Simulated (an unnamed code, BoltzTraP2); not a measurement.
# AcBr3: band edges, effective masses and transport, part 2 of 4

Aim: where do the bands of AcBr3 have their extrema, how heavy are electrons and holes, and what Seebeck coefficient follows?

unnamed code; DFT PBEsol, scalar-relativistic, plane waves, PAW.

So far, gap on the ground-state mesh (eV): step 2 (a first look on a coarse mesh) 3.86; step 3 (relaxing the atoms, k-mesh 3×3×6, smearing width 0.02 eV) 4.02.

The database entry behind the starting cell is an old determination (1948), so it need not match the best structure at ambient conditions.

### Step 4. Bands over the whole zone

Transport needs the bands over the whole zone. They are solved at fixed density on 6×6×8 points, with empty bands.

input.yaml

```yaml
crystal:
  lattice:
    - [8.0699999951, 0.0, 0.0]
    - [-4.0349999975, 6.9888250043, 0.0]
    - [0.0, 0.0, 4.69]
  atoms:
    - { symbol: Ac, position: [0.3333333333, 0.6666666667, 0.25] }
    - { symbol: Ac, position: [0.6666666667, 0.3333333333, 0.75] }
    - { symbol: Br, position: [0.386837846, 0.3010796693, 0.25] }
    - { symbol: Br, position: [0.0857581767, 0.386837846, 0.75] }
    - { symbol: Br, position: [0.6989203307, 0.0857581767, 0.25] }
    - { symbol: Br, position: [0.613162154, 0.6989203307, 0.75] }
    - { symbol: Br, position: [0.9142418233, 0.613162154, 0.25] }
    - { symbol: Br, position: [0.3010796693, 0.9142418233, 0.75] }
kpoints:
  mp_grid: { grid: [3, 3, 6] }
  band_path:
    path:
      - [[0.0, 0.0, 0.0], [0.5, 0.0, 0.0], [0.33333333, 0.33333333, 0.0], [0.0, 0.0, 0.0], [0.0, 0.0, 0.5], [0.5, 0.0, 0.5], [0.33333333, 0.33333333, 0.5], [0.0, 0.0, 0.5]]
      - [[0.5, 0.0, 0.5], [0.5, 0.0, 0.0]]
      - [[0.33333333, 0.33333333, 0.5], [0.33333333, 0.33333333, 0.0]]
    npoints: 8
hamiltonian:
  xc: pbesol
scf:
  occupations: { method: gaussian, width: 0.01 }
  n_extra_bands: 14
output:
  eigenvalues: true
  boltztrap: { nscf_kmesh: [6, 6, 8] }
checkpoint:
  read: start.run
  write: ck
  compress: false
  write_wavefunctions: false
  write_every: 100000
```

Started as:

```console
$ dft run input.yaml --threads 4 --pin off --max-ram 9216MiB --backend cpu --events-out ev --progress --plain --runs-dir out
```

Numbers of over 12 decimals in the logs are rounded to 6 here.

Output:

```text
Warning: checkpoint.read: basis.xc_grid differs: saved 2, current 1 (points along each axis for each point of the dense box; where the key is left out runs that use forces, runs that use the stress, dielectric runs by a finite field, finite-displacement phonons, runs of phonons.displacement_patterns under a GGA or a meta-GGA, phonons by method: dfpt, dielectric runs by the response, runs on support functions, runs on [...]
[...]
Crystal: 8 atoms, lattice volume = 264.515 Å³
Basis set: ecut = 590 eV, 8635 PW (Γ)
Bands: 56, of which v1, the nominal top of the filled ones, is band 42 counted from 1 (41 counted from 0)
Symmetry: 12 space group operations
[...]
k-points: 12 of 54
[...]
SCF iter   1: F=—  HF=-48152.430240 eV  |F-HF|=—  |Δ(HF+E_count)|=         —  Δρ=1.38e-6  dr2=3.11e-9  ethr=2.90e-7  ⟨swp⟩=8.4  Hψ=6828  notcnv=0  defer=9
eigensolver tolerance schedule: the retry pair's looser diagonalisation over-reported the residual by 78334.39 of it (diagonalisation noise at an unbounded share of the residual, at the tolerance the schedule requests for it); recorded, not acted on — ethr = c·dr2/N_el stays at c = 1.0e-1
[...]
SCF iter   2: F=—  HF=-48152.430090 eV  |F-HF|=—  |Δ(HF+E_count)|=   1.50e-4  Δρ=7.66e-7  dr2=1.34e-9  ethr=3.71e-12  ⟨swp⟩=16.8  Hψ=4420  notcnv=0
SCF iter   3: F=-48152.430090 eV  HF=-48152.430090 eV  |F-HF|=2.69e-10  |Δ(HF+E_count)|=  2.33e-10  Δρ=5.14e-7  dr2=5.57e-10  ethr=1.60e-12  ⟨swp⟩=1.0  Hψ=1401  notcnv=0
SCF 1 converged in 3 iterations: F = -48152.430090 eV  dr2 = 5.57e-10
[...]
NSCF: frozen V_eff on 75 k-points
[...]
SCF converged after 3 iterations
Free energy (F): -48152.430090 eV
[...]
Internal energy: -48152.430090 eV  (E = F + TS)
E sigma→0 (E₀):  -48152.430090 eV
Fermi energy:    7.009419 eV
[...]
--- Band table (eV; the first three rows and the last of 12) ---
  k-point 0: bands = [... 38 lower, 4.4781, 4.9399, 4.9989, 4.9989, 9.0199, 9.6353, 9.6353, 9.7746, ... 10 higher]
  k-point 1: bands = [... 38 lower, 4.4384, 4.4879, 4.8380, 4.8380, 9.2208, 9.5998, 9.5998, 10.2247, ... 10 higher]
  k-point 2: bands = [... 38 lower, 4.3309, 4.3309, 4.6279, 4.6279, 9.6932, 9.8291, 9.8291, 10.3780, ... 10 higher]
  k-point 11: bands = [... 38 lower, 4.5777, 4.5777, 4.6954, 4.6954, 10.3637, 10.3637, 10.4210, 10.4210, ... 10 higher]
```

The job ended after 30 s (4 threads of Arm Neoverse V2, shared host; peak memory 1.7 GiB; 2 min of CPU time).

Electronic bands along the path, in eV, zero at the Fermi level of the run; v1 is the highest filled band, c1 the lowest empty one:

```
    point     v4     v3     v2     v1    c1    c2    c3    c4
        Γ  -2.53  -2.07  -2.01  -2.01  2.01  2.63  2.63  2.77
        M  -2.60  -2.57  -2.33  -2.01  2.34  2.55  2.70  2.95
        K  -2.72  -2.34  -2.19  -2.19  2.57  2.57  2.64  2.70
        Γ  -2.53  -2.07  -2.01  -2.01  2.01  2.63  2.63  2.77
        A  -2.48  -2.48  -2.48  -2.48  3.41  3.41  3.44  3.44
        L  -2.46  -2.46  -2.29  -2.29  3.13  3.13  3.55  3.55
        H  -2.43  -2.43  -2.31  -2.31  3.35  3.35  3.41  3.41
        A  -2.48  -2.48  -2.48  -2.48  3.41  3.41  3.44  3.44
jump to L  -2.46  -2.46  -2.29  -2.29  3.13  3.13  3.55  3.55
        M  -2.60  -2.57  -2.33  -2.01  2.34  2.55  2.70  2.95
jump to H  -2.43  -2.43  -2.31  -2.31  3.35  3.35  3.41  3.41
        K  -2.72  -2.34  -2.19  -2.19  2.57  2.57  2.64  2.70
```

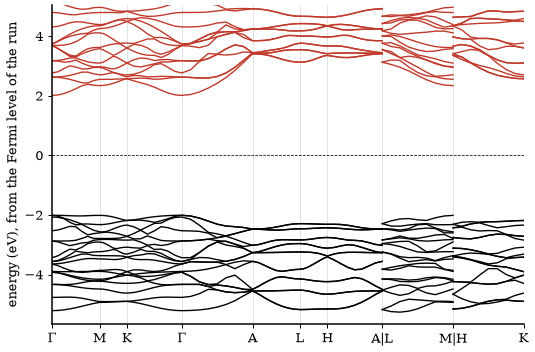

Electronic bands along the path; lines of filled and empty bands in two colours.

On this path the gap is direct, 4.02 eV, with the valence top at Γ and the conduction bottom at Γ.

### Step 5. Curvature at the band edges

Central differences along 13 directions give the curvature at each extremum. Two step lengths are used, which the caption names.

input.yaml, the sections that differ from step 4:

```yaml
kpoints:
  mp_grid: { grid: [3, 3, 6] }
output:
  eigenvalues: true
  eigenstates:
    kpoints:
      - [0.0, 0.0, 0.0]
      - [0.010275043, -0.005137522, 0.0]
      - [0.0, 0.008898448, 0.0]
      - [0.0, 0.0, 0.005971493]
      - [0.007265553, 0.002659377, 0.0]
      - [0.007265553, -0.00992493, 0.0]
      - [0.007265553, -0.003632776, 0.004222484]
      - [0.007265553, -0.003632776, -0.004222484]
      [... 151 more points cut here ...]
# crystal, hamiltonian, scf, checkpoint: as in step 4
```

Output:

```text
[...]
Crystal: 8 atoms, lattice volume = 264.515 Å³
Basis set: ecut = 590 eV, 8635 PW (Γ)
Bands: 56, of which v1, the nominal top of the filled ones, is band 42 counted from 1 (41 counted from 0)
Symmetry: 12 space group operations
[...]
k-points: 12 of 54
[...]
SCF iter   3: F=-48152.430090 eV  HF=-48152.430090 eV  |F-HF|=2.69e-10  |Δ(HF+E_count)|=  2.33e-10  Δρ=5.14e-7  dr2=5.57e-10  ethr=1.60e-12  ⟨swp⟩=1.0  Hψ=1401  notcnv=0
SCF 1 converged in 3 iterations: F = -48152.430090 eV  dr2 = 5.57e-10
[...]
SCF converged after 3 iterations
Free energy (F): -48152.430090 eV
[...]
Internal energy: -48152.430090 eV  (E = F + TS)
E sigma→0 (E₀):  -48152.430090 eV
Fermi energy:    7.009419 eV
[...]
--- Band table (eV; the first three rows and the last of 12) ---
  k-point 0: bands = [... 38 lower, 4.4781, 4.9399, 4.9989, 4.9989, 9.0199, 9.6353, 9.6353, 9.7746, ... 10 higher]
  k-point 1: bands = [... 38 lower, 4.4384, 4.4879, 4.8380, 4.8380, 9.2208, 9.5998, 9.5998, 10.2247, ... 10 higher]
  k-point 2: bands = [... 38 lower, 4.3309, 4.3309, 4.6279, 4.6279, 9.6932, 9.8291, 9.8291, 10.3780, ... 10 higher]
  k-point 11: bands = [... 38 lower, 4.5777, 4.5777, 4.6954, 4.6954, 10.3637, 10.3637, 10.4210, 10.4210, ... 10 higher]
```

Wall time 56 s (4 threads); peak memory 2.7 GiB.

Numbers from this step:

```
gap                             : 4.021 eV
least direct gap at the extrema : 4.021 eV
```

Principal masses from central differences at 0.008 and 0.03 1/Å; none where several bands meet, where no mass tensor could be fitted or where the gap at the point is too small for a parabola. Band extrema:

```
      band  point  k1    k2  k3  valleys in the zone  degeneracy  E - E_VBM (eV)  direct gap there (eV)  m1 (m_e)  m2 (m_e)  m3 (m_e)  DOS mass of one valley (m_e)  conductivity mass (m_e)  non-parabolicity (1/eV)
conduction      Γ   0     0   0                    1           1           4.021                  4.021     0.741     0.741     0.842                         0.773                    0.772                        -
   valence      Γ   0     0   0                    1           2               0                  4.021         -         -         -                             -                        -                        -
   valence      M   0  -0.5   0                    3           1         -0.0032                  4.355      1.11      1.25      3.24                          1.65                     1.49                        -
```

Cartesian directions of the cell. Directional masses, by row:

```
      band  point  branch from the edge  offset from the edge (eV)  m along 100 (m_e)  m along 010 (m_e)  m along 001 (m_e)  m along 110 (m_e)  m along 101 (m_e)  m along 011 (m_e)  m along 111 (m_e)
conduction      Γ                     1                          0              0.741              0.741              0.842              0.741              0.788              0.788              0.772
   valence      Γ                     1                          0               5.67                5.7               1.06               5.67               1.78               1.78               2.31
   valence      Γ                     2                          0              0.404              0.404               1.06              0.404              0.588              0.588              0.511
   valence      Γ                     3                      0.059               1.11               1.11              0.343               1.11              0.522              0.522              0.582
   valence      M                     1                          0               1.13               3.11               1.25               1.44               1.18               1.78               1.37
```

The band alignment (eV, zero at the valence-band maximum):

```
              energy (eV)
conduction Γ         4.02
   valence Γ         0.00
   valence Γ         0.00
   valence Γ        -0.06
   valence M         0.00
```

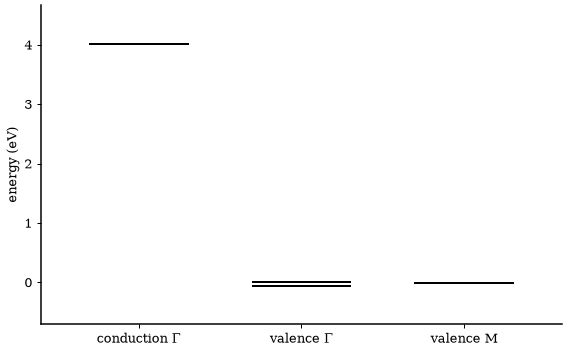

Band alignment.

The refined gap is 4.021 eV, within a few meV of the value on the ground-state mesh. Spin–orbit coupling is left out, and with these heavy atoms it can move the edges and change the masses.

[end of part 2 of 4]

[Launcher and loader lines and one remark on files are left out of these logs.]

[Logs are printed without paths, hosts, clocks, repeated set-up lines and the standing remarks that a program may print on its own settings, such as how far it seeks lower states.]

[Hosts, paths, dates, database ids (printed as entryN), source tags and the programs' standing remarks are cut or masked in the printed files.]
